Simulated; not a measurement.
## Optical spectrum of MgI2, level by level

Settings are changed, step by step, from a base run on MgI2. The cell comes from an older database entry, whose edges can differ from later determinations, mostly by under a per cent.

Program: an electronic-structure code. Level of theory: DFT, PBE, plane-wave PAW, default files, scalar-relativistic, independent-particle optical response without local fields. Results are calculated unless marked as measured.

The database entry behind the starting cell has ideal inner coordinates that were not refined, so it need not match the best structure at ambient conditions.

In doubt: masses and optical values from hybrid runs of this build are listed as unsure, which bears on optical spectra.

## Step 1: The starting structure

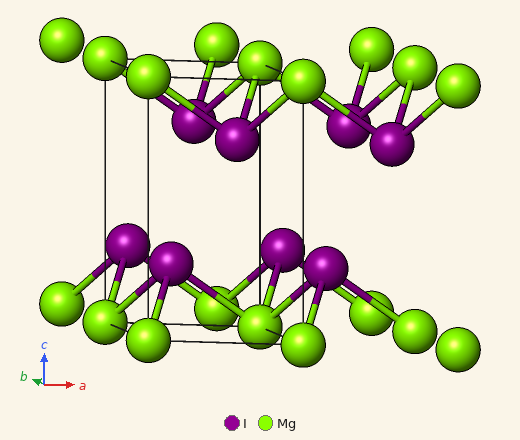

The cell as given, slightly off an axis (iodine purple, magnesium green). 2×2×1 cells are drawn. Bonds to atoms that aren't drawn are left out. Some periodic images of atoms are drawn too.

## Step 2: Spectrum

With the density converged, the vertical transitions are summed over the zone.

The input, input.yaml:

```yaml
crystal:
  lattice:
    - [4.14, 0.0, 0.0]
    - [-2.07, 3.5853451717, 0.0]
    - [0.0, 0.0, 6.88]
  atoms:
    - { symbol: I, position: [0.6666666667, 0.3333333333, 0.75] }
    - { symbol: I, position: [0.3333333333, 0.6666666667, 0.25] }
    - { symbol: Mg, position: [0.0, 0.0, 0.0] }
kpoints:
  mp_grid: { grid: [6, 6, 4] }
scf:
  occupations: { method: fixed }
hamiltonian:
  xc: pbe
  pseudopotentials: { kind: paw }
output:
  optics:
    e_range: [0, 20]
    de: 0.05
    sigma: 0.15
    nscf_kmesh: { grid: [9, 9, 4] }
    bands: { spectra_wanted_up_to: 20 }
```

Command:

```sh
$ dft run input.yaml --threads 4 --pin off --max-ram 8192MiB --backend cpu --events-out ev --progress --plain --runs-dir out
```

Numbers of over 12 decimals in the logs are rounded to 6 here.

Output:

```text
[...]
Crystal: 3 atoms, lattice volume = 102.122 Å³
Basis set: ecut = 420 eV, 1979 PW (Γ)
Bands: 27, of which v1, the nominal top of the filled ones, is band 22 counted from 1 (21 counted from 0)
[...]
Space group: P-3m1 (ITA 164), of the structure as read, at distance tolerance 4.7e-5 Å
k-points: 24 of 144
[...]
preconditioner: auto → Resta (q_TF=auto, 2.371 Å⁻¹)  ε∞=3.1  [insulator: Δε(μ)=3.481 eV  Ē_g=10.125 eV  n_scr=22 (ndim 8)  ℏωp=14.7 eV  f_vac=0.077  ε∞_Penn≈3.1]
[...]
SCF 1 converged in 10 iterations: F = -16952.764584 eV  dr2 = 8.61e-13
[...]
SCF converged after 10 iterations
Free energy (F): -16952.764584 eV
[...]
Fermi energy:    4.966308 eV
[...]
(head of the table of spectra)
# eps_inf(xx yy zz) = 5.032992 5.032992 4.931902
# eps_inf_bands = all
# eps_inf_summed_bands(xx yy zz) = 4.997939 4.997939 4.897061
# eps_inf_completed(xx yy zz) = 5.032992 5.032992 4.931902
# k_sum = mesh_cells
# eps2_relative_error = 0.0013
# eps_inf_relative_error = 0.0038
# f_sum_n_eff(xx yy zz) = 28.813373 28.813373 28.831339 of n_electrons = 44.000000
# f_sum_n_eff_momentum_only(xx yy zz) = 15.617168 15.617168 15.604046
# n_bands = 69
# n_bands_set_by = photon_energy
# valid_up_to_ev = 28.634603
# evaluated_top_ev = 106.500000
# all_electron_strengths = true
# band_completion = completed
# lanczos_steps = 6
# wanted_up_to_ev = 20.000000
# change_inside_cells = 0.0007 (estimated)
```

It took 39 s on 4 threads of Arm Neoverse V1, shared host; peak memory 1.3 GiB.

This step gave:

```
electronic dielectric constant ε∞, mean over x, y and z (by symmetry where fewer were run)                                                          : 4.999
absorption onset, first axis (α over 10⁴ cm⁻¹, or the direct gap if that lies higher)                                                               : 3.642 eV
main peak of Im epsilon, first axis                                                                                                                 : 7.083 eV
centre of weight of the strongest loss peak in the window                                                                                           : 16.67 eV
photocurrent from vertical transitions in a film 500 nm thick on a perfect mirror (two passes), AM1.5G, no front reflection, all carriers collected : 0.2164 mA/cm²
least direct gap on the mesh                                                                                                                        : 3.642 eV
bands summed                                                                                                                                        : 69
spectra valid up to                                                                                                                                 : 28.63 eV
program's estimate of the k-sum error in Im epsilon                                                                                                 : 0.13 %
electrons in the f-sum                                                                                                                              : 28.81
```

The Im ε has structure finer than the step of the table below, so its rows give means over 2 eV, whole bins alone (the curve runs from 0 to 20 eV). Peaks (eV: height): E ∥ x or y 7.1: 9.77; E ∥ z 4.8: 5.03, 6.2: 12.9.

Im ε against photon energy; means over each step:

```tsv
photon energy (eV)	E ∥ x or y	E ∥ z
2	0	0
4	2.03	1.82
6	8.63	8.53
8	6.25	6.49
10	2.14	1.89
12	1.04	1.11
14	0.595	0.663
16	0.440	0.425
18	0.317	0.307
```

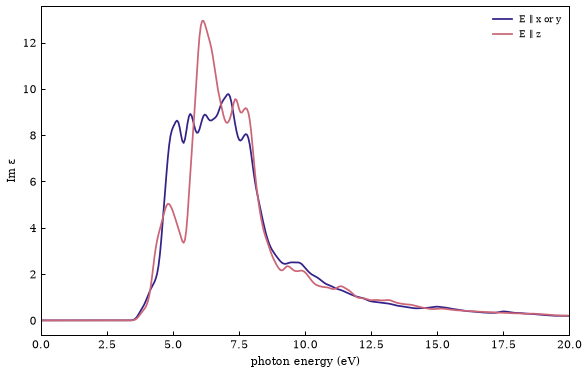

Im ε against photon energy.

## Step 3: Base functional on a coarse mesh, 6×6×4

A hybrid is affordable only on a coarse mesh and without interpolation, so the base functional is run as a yardstick in that way too.

input.yaml, the sections that differ from step 2:

```yaml
kpoints:
  mp_grid: { grid: [5, 5, 3] }
scf:
  occupations: { method: fixed }
  n_extra_bands: 14
output:
  optics:
    e_range: [0, 12]
    de: 0.05
    sigma: 0.2
    nscf_kmesh: { grid: [6, 6, 4] }
    kdotp_interpolation: "off"
    bands: scf
# crystal, hamiltonian: as in step 2
```

Output:

```text
[...]
Crystal: 3 atoms, lattice volume = 102.122 Å³
Basis set: ecut = 420 eV, 1979 PW (Γ)
Bands: 36, of which v1, the nominal top of the filled ones, is band 22 counted from 1 (21 counted from 0)
[...]
k-points: 12 of 75
[...]
SCF 1 converged in 10 iterations: F = -16952.760060 eV  dr2 = 4.79e-13
[...]
SCF converged after 10 iterations
Free energy (F): -16952.760060 eV
[...]
Fermi energy:    4.967819 eV
[...]
(head of the table of spectra)
# eps_inf(xx yy zz) = 4.959066 4.959066 4.801204
# eps_inf_bands = summed_by_request
# eps_inf_summed_bands(xx yy zz) = 4.959066 4.959066 4.801204
# k_sum = mesh_points (output.optics.kdotp_interpolation: off)
# eps_inf_relative_error = 0.0235
# f_sum_n_eff(xx yy zz) = 15.971565 15.971565 15.995041 of n_electrons = 44.000000
# f_sum_n_eff_momentum_only(xx yy zz) = 13.139922 13.139922 13.114946
# n_bands = 36
# valid_up_to_ev = 10.831413
# loss_band_truncation_warned_of = loss_summed_bands_xx loss_summed_bands_yy
# evaluated_top_ev = 91.700000
# all_electron_strengths = true
```

Run time: 2.3 s. Hardware: 4 threads; peak memory 0.42 GiB.

Read-outs, printed or worked out from the files:

- electronic dielectric constant ε∞, mean over x, y and z (by symmetry where fewer were run): 4.906
- least direct gap on the mesh: 3.641 eV
- bands summed: 36
- spectra valid up to: 10.83 eV
- electrons in the f-sum: 15.97

The sum runs over mesh points 0.29 Å⁻¹ apart with no interpolation, so peaks are partly noise of the mesh and static values carry its error.

The runs together, line E ∥ x or y. Im ε, E ∥ x or y against photon energy; read off at these points:

```tsv
photon energy (eV)	base run	base functional on a coarse mesh, 6×6×4
3.0	0	3.0e-5
4.0	0.929	0.754
5.0	8.34	7.66
5.2	8.56	10.3
5.6	8.81	7.57
6.0	8.26	9.53
7.0	9.68	8.50
7.8	8.02	10.1
8.0	6.80	8.37
9.0	2.63	2.62
10.0	2.26	2.19
11.0	1.47	-
12.0	1.01	-
13.0	0.747	-
14.0	0.545	-
15.0	0.593	-
16.0	0.419	-
17.0	0.328	-
18.0	0.326	-
19.0	0.237	-
20.0	0.193	-
```

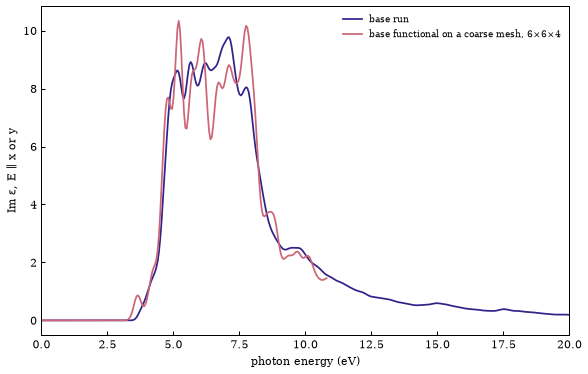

Im ε, E ∥ x or y against photon energy.

ε∞ goes from 5.00 to 4.91 and the least direct gap stays at 3.64 eV, in 5.8 % of the base run's time. The lines are 0.2 eV wide here and 0.15 eV there, which moves peaks by itself. This run lacks the estimate for the higher bands; the summed bands alone gave 4.96 in the other.

## Step 4: Hybrid HSE06

With a share of exact exchange the empty bands move up; the electron-hole attraction is still left out at this level.

This step: DFT, HSE06, plane-wave PAW, default files, scalar-relativistic, independent-particle optical response without local fields.

input.yaml, as its differences from that of step 3:

```diff
@@ -15,3 +15,3 @@
 hamiltonian:
-  xc: pbe
+  xc: hse06
   pseudopotentials: { kind: paw }
@@ -23,3 +23,2 @@
     nscf_kmesh: { grid: [6, 6, 4] }
-    kdotp_interpolation: "off"
     bands: scf
```

Output:

```text
[...]
Crystal: 3 atoms, lattice volume = 102.122 Å³
Basis set: ecut = 420 eV, 1979 PW (Γ)
Bands: 36, of which v1, the nominal top of the filled ones, is band 22 counted from 1 (21 counted from 0)
[...]
k-points: 12 of 75
[...]
SCF 4 converged in 3 iterations: F = -16962.666553 eV  dr2 = 2.81e-12
[...]
Free energy (F): -16962.666553 eV
[...]
Fermi energy:    4.312190 eV
[...]
(head of the table of spectra)
# eps_inf(xx yy zz) = 4.176555 4.176555 4.083599
# eps_inf_bands = summed_by_request
# eps_inf_summed_bands(xx yy zz) = 4.176555 4.176555 4.083599
# k_sum = mesh_points (a hybrid's exchange is known at the k-points alone)
# f_sum_n_eff(xx yy zz) = 17.617136 17.617136 17.670086 of n_electrons = 44.000000
# f_sum_n_eff_momentum_only(xx yy zz) = 11.638071 11.638071 11.633290
# n_bands = 36
# valid_up_to_ev = 9.048373
# loss_band_truncation_warned_of = loss_summed_bands_xx loss_summed_bands_yy loss_summed_bands_zz
# evaluated_top_ev = 98.150000
# all_electron_strengths = true
```

It took 16 min on 4 threads; peak memory 1.9 GiB.

Read-outs, printed or worked out from the files:

```
electronic dielectric constant ε∞, mean over x, y and z (by symmetry where fewer were run) : 4.146
least direct gap on the mesh                                                               : 4.662 eV
spectra valid up to                                                                        : 9.048 eV
electrons in the f-sum                                                                     : 17.62
```

The sum runs over mesh points 0.29 Å⁻¹ apart with no interpolation, so peaks are partly noise of the mesh and static values carry its error.

The runs together, line E ∥ x or y. The Im ε, E ∥ x or y by photon energy; read off at these points:

```tsv
photon energy (eV)	yardstick	hybrid HSE06
3.0	3.0e-5	0
4.0	0.754	1.1e-5
5.0	7.66	0.545
5.2	10.3	1.22
6.0	9.53	6.28
6.2	8.61	8.91
7.0	8.50	7.78
7.8	10.1	7.41
8.0	8.37	7.61
9.0	2.62	9.20
10.0	2.19	-
```

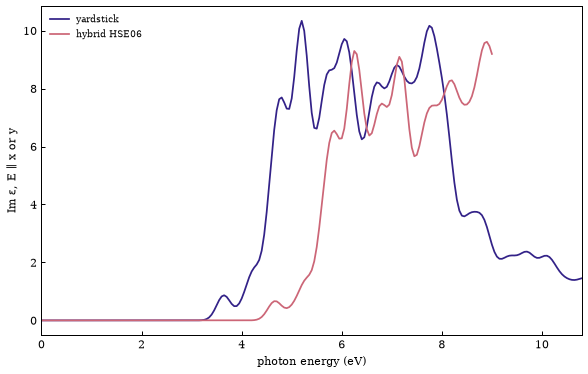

Im ε, E ∥ x or y, plotted against photon energy.

Against “base functional on a coarse mesh, 6×6×4”: ε∞ goes from 4.91 to 4.15 and the least direct gap goes from 3.64 to 4.66 eV, at 424 times that run's time.

## Step 5: Functional LDA

The cell stays as it is, so only the potential changes with the functional.

This step: DFT, LDA, plane-wave PAW, default files, scalar-relativistic, independent-particle optical response without local fields.

The input, input.yaml:

```yaml
crystal:
  lattice:
    - [4.14, 0.0, 0.0]
    - [-2.07, 3.5853451717, 0.0]
    - [0.0, 0.0, 6.88]
  atoms:
    - { symbol: I, position: [0.6666666667, 0.3333333333, 0.75] }
    - { symbol: I, position: [0.3333333333, 0.6666666667, 0.25] }
    - { symbol: Mg, position: [0.0, 0.0, 0.0] }
kpoints:
  mp_grid: { grid: [6, 6, 4] }
scf:
  occupations: { method: fixed }
hamiltonian:
  xc: lda
  pseudopotentials: { kind: paw }
output:
  optics:
    e_range: [0, 20]
    de: 0.05
    sigma: 0.15
    nscf_kmesh: { grid: [9, 9, 4] }
    bands: { spectra_wanted_up_to: 20 }
```

Output:

```text
[...]
Crystal: 3 atoms, lattice volume = 102.122 Å³
Basis set: ecut = 420 eV, 1979 PW (Γ)
Bands: 27, of which v1, the nominal top of the filled ones, is band 22 counted from 1 (21 counted from 0)
[...]
k-points: 24 of 144
[...]
SCF 1 converged in 10 iterations: F = -16616.490792 eV  dr2 = 8.76e-13
[...]
SCF converged after 10 iterations
Free energy (F): -16616.490792 eV
[...]
Fermi energy:    4.708139 eV
[...]
(head of the table of spectra)
# eps_inf(xx yy zz) = 5.232458 5.232458 5.124030
# eps_inf_bands = all
# eps_inf_summed_bands(xx yy zz) = 5.197130 5.197130 5.088922
# eps_inf_completed(xx yy zz) = 5.232458 5.232458 5.124030
# k_sum = mesh_cells
# eps2_relative_error = 0.0013
# eps_inf_relative_error = 0.0038
# f_sum_n_eff(xx yy zz) = 28.907381 28.907381 28.922386 of n_electrons = 44.000000
# f_sum_n_eff_momentum_only(xx yy zz) = 15.646160 15.646160 15.633302
# n_bands = 69
# n_bands_set_by = photon_energy
# valid_up_to_ev = 28.419639
# evaluated_top_ev = 105.650000
# all_electron_strengths = true
# band_completion = completed
# lanczos_steps = 6
# wanted_up_to_ev = 20.000000
# change_inside_cells = 0.0007 (estimated)
```

Run time: 39 s. Hardware: 4 threads; peak memory 1.3 GiB.

Read-outs, printed or worked out from the files:

- electronic dielectric constant ε∞, mean over x, y and z (by symmetry where fewer were run): 5.196
- absorption onset, first axis (α over 10⁴ cm⁻¹, or the direct gap if that lies higher): 3.366 eV
- main peak of Im epsilon, first axis: 6.987 eV
- centre of weight of the strongest loss peak in the window: 16.49 eV
- photocurrent from vertical transitions in a film 500 nm thick on a perfect mirror (two passes), AM1.5G, no front reflection, all carriers collected: 0.6203 mA/cm²
- least direct gap on the mesh: 3.366 eV
- bands summed: 69
- spectra valid up to: 28.42 eV
- electrons in the f-sum: 28.91

The runs together, line E ∥ x or y. The Im ε, E ∥ x or y by photon energy; read off at these points:

```tsv
photon energy (eV)	base run	functional LDA
3.0	0	5.0e-5
4.0	0.929	1.54
5.0	8.34	8.92
5.2	8.56	8.10
5.6	8.81	9.05
6.0	8.26	8.90
7.0	9.68	9.80
8.0	6.80	5.76
9.0	2.63	2.57
10.0	2.26	2.07
11.0	1.47	1.39
12.0	1.01	0.960
13.0	0.747	0.724
14.0	0.545	0.512
15.0	0.593	0.582
16.0	0.419	0.411
17.0	0.328	0.323
18.0	0.326	0.331
19.0	0.237	0.241
20.0	0.193	0.196
```

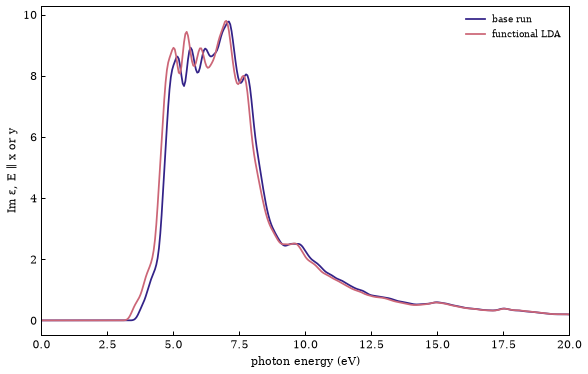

Im ε, E ∥ x or y, plotted against photon energy.

ε∞ goes from 5.00 to 5.20, the least direct gap goes from 3.64 to 3.37 eV, the onset goes from 3.64 to 3.37 eV and the main peak goes from 7.08 to 6.99 eV, at about the same cost.

## Step 6: Functional r2SCAN

Against step 2, at the same geometry, the functional and the cutoff change.

One rung up from the GGA: a meta-GGA.

This step: DFT, r2SCAN, plane-wave PAW, default files, scalar-relativistic, independent-particle optical response without local fields.

input.yaml, as its differences from that of step 5:

```diff
@@ -14,3 +14,3 @@
 hamiltonian:
-  xc: lda
+  xc: r2scan
   pseudopotentials: { kind: paw }
```

Total energies of two functionals don't compare. The cutoff isn't typed and follows the default for these files.

Output:

```text
[...]
Crystal: 3 atoms, lattice volume = 102.122 Å³
Basis set: ecut = 500 eV, 2575 PW (Γ), exchange–correlation on 128×128×216 points (64 copies of the dense FFT grid, shifted against one another)
Bands: 27, of which v1, the nominal top of the filled ones, is band 22 counted from 1 (21 counted from 0)
[...]
k-points: 24 of 144
[...]
SCF 1 converged in 10 iterations: F = -16986.109816 eV  dr2 = 4.97e-13
[...]
SCF converged after 10 iterations
Free energy (F): -16986.109816 eV
[...]
Fermi energy:    4.672879 eV
[...]
(head of the table of spectra)
# eps_inf(xx yy zz) = 4.460737 4.460737 4.398058
# eps_inf_bands = all
# eps_inf_summed_bands(xx yy zz) = 4.427726 4.427726 4.365212
# eps_inf_completed(xx yy zz) = 4.460737 4.460737 4.398058
# k_sum = mesh_cells
# eps2_relative_error = 0.0014
# eps_inf_relative_error = 0.0038
# f_sum_n_eff(xx yy zz) = 30.294371 30.294371 30.319985 of n_electrons = 44.000000
# f_sum_n_eff_momentum_only(xx yy zz) = 14.811212 14.811212 14.798461
# n_bands = 69
# n_bands_set_by = photon_energy
# valid_up_to_ev = 30.103051
# evaluated_top_ev = 111.100000
# all_electron_strengths = true
# band_completion = completed
# lanczos_steps = 6
# wanted_up_to_ev = 20.000000
# change_inside_cells = 0.0007 (estimated)
```

The job ended after 67 s (4 threads; peak memory 1.6 GiB; 4.4 min of CPU time).

This step gave:

| Property | Result |
| --- | --- |
| electronic dielectric constant ε∞, mean over x, y and z (by symmetry where fewer were run) | 4.440 |
| absorption onset, first axis (α over 10⁴ cm⁻¹, or the direct gap if that lies higher) | 4.465 eV |
| main peak of Im epsilon, first axis | 7.476 eV |
| least direct gap on the mesh | 4.465 eV |
| spectra valid up to | 30.10 eV |
| program's estimate of the k-sum error in Im epsilon | 0.14 % |
| electrons in the f-sum | 30.29 |

[end of part 1 of 2]

[Logs are printed without paths, hosts, clocks, repeated set-up lines and the standing remarks that a program may print on its own settings, such as how far it seeks lower states.]

[Hosts, paths, dates, database ids (printed as entryN), source tags and the programs' standing remarks are cut or masked in the printed files.]
